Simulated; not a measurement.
# Charge states of N_O in ZnO

N on an O site (N_O) in ZnO (P6₃mc), in a supercell of 72 atoms. The total energies were computed with PBEsol. Formation energies are given with chemical potentials of the pure elements. For O that is the O-rich limit. Other conditions shift all charge states alike, by an amount that depends on the compounds of N too. The solid line is the lowest formation energy, dotted lines continue each charge state, and the slope is the charge.

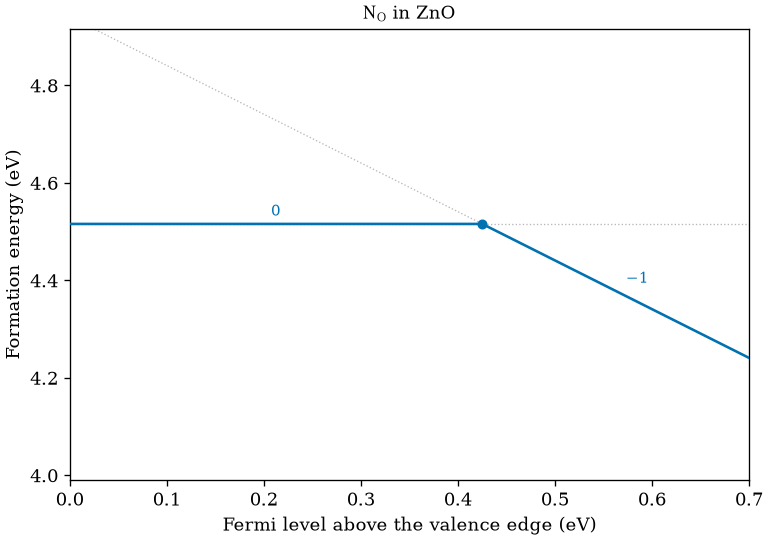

## Read from the plot

1. Which charge state is the lowest with the Fermi level 0.1 eV above the valence edge, and what does the defect cost there?
2. Where is the level ε(0/−1)?

## Answers

1. 0, at 4.52 eV.
2. 0.43 eV above the valence edge, which is 0.28 eV below the conduction edge.

Charge states from 0 to −1 were run. Charged states carry corrections for the periodic images and the potential's zero, of up to 0.18 eV. The gap of 0.70 eV is that of PBEsol, which is as a rule too small; with a hybrid functional levels can move by several tenths of an eV too. The chemical potential of N is that of the pure element; where a compound with the host's elements holds it more firmly, the true limit is lower, which raises all these energies alike and leaves the levels alone.

Measured cost of this study's runs, whether or not they are used above, on shared hosts:

| run | level | formula | atoms | charge | k-mesh | cutoff | hardware | runs | wall time |
| --- | --- | --- | --- | --- | --- | --- | --- | --- | --- |
| cell relaxation | PBEsol | ZnO | 4 | 0 | 10×10×6 | 420 eV | 1 × NVIDIA GB200 (shared by up to 2 runs) with 32 threads of Arm Neoverse V2 | 1 | 1.7 s |
| DFPT phonons | PBEsol | ZnO | 4 | 0 | 9×9×5 | 420 eV | 1 × NVIDIA GB200 (shared by up to 2 runs) with 32 threads of Arm Neoverse V2 | 1 | 9.2 s |
| relaxation of atoms | PBEsol | ZnO | 72 | 0 | 1×1×1 | 420 eV | 1 × NVIDIA GB200 (shared by up to 2 runs) with 32 threads of Arm Neoverse V2 | 2 | 1.5 to 2.3 s each |
| SCF | PBEsol | ZnO | 4 | 0 | 10×10×6 | 420 eV | 1 × NVIDIA GB200 (shared by up to 2 runs) with 32 threads of Arm Neoverse V2 | 1 | 0.89 s |
| SCF | PBEsol | ZnO | 72 | 0 | 1×1×1 | 420 eV | 1 × NVIDIA GB200 (shared by up to 2 runs) with 32 threads of Arm Neoverse V2 | 2 | 1.1 to 1.3 s each |
| relaxation of atoms | PBEsol | Zn36NO35 | 72 | -1 | 1×1×1 | 420 eV | 1 × NVIDIA GB200 (shared by up to 2 runs) with 32 threads of Arm Neoverse V2 | 1 | 3.9 s |
| relaxation of atoms | PBEsol, spin-polarised | Zn36NO35 | 72 | 0 | 1×1×1 | 420 eV | 1 × NVIDIA GB200 (shared by up to 2 runs) with 32 threads of Arm Neoverse V2 | 1 | 13 s |
| relaxation of atoms | PBEsol | ZnO | 4 | 0 | 3×3×2 | 420 eV | 1 × NVIDIA GB200 (shared by up to 2 runs) with 32 threads of Arm Neoverse V2 | 1 | 1.4 s |
| SCF, from a saved state | PBEsol | Zn36NO35 | 72 | -1 | 1×1×1 to 2×2×2 | 420 eV | 1 × NVIDIA GB200 (shared by up to 2 runs) with 32 threads of Arm Neoverse V2 | 4 | 1.6 to 2.2 s each |
| SCF, from a saved state | PBEsol, spin-polarised | Zn36NO35 | 72 | 0 | 1×1×1 to 2×2×2 | 420 eV | 1 × NVIDIA GB200 (shared by up to 2 runs) with 32 threads of Arm Neoverse V2 | 4 | 1.9 to 4.2 s each |
| SCF and bands | PBEsol | ZnO | 4 | 0 | 3×3×2 to 6×6×4 | 420 eV | 1 × NVIDIA GB200 (shared by up to 2 runs) with 32 threads of Arm Neoverse V2 | 4 | 1.5 to 1.8 s each |
| place-levels (post-processing) | PBEsol | Zn36NO35 | 72 | 0 | – | – | 32 threads of Arm Neoverse V2 | 1 | 0.14 s |

Each time is that of one step. Some steps read the files of earlier runs, which need not all be listed here.
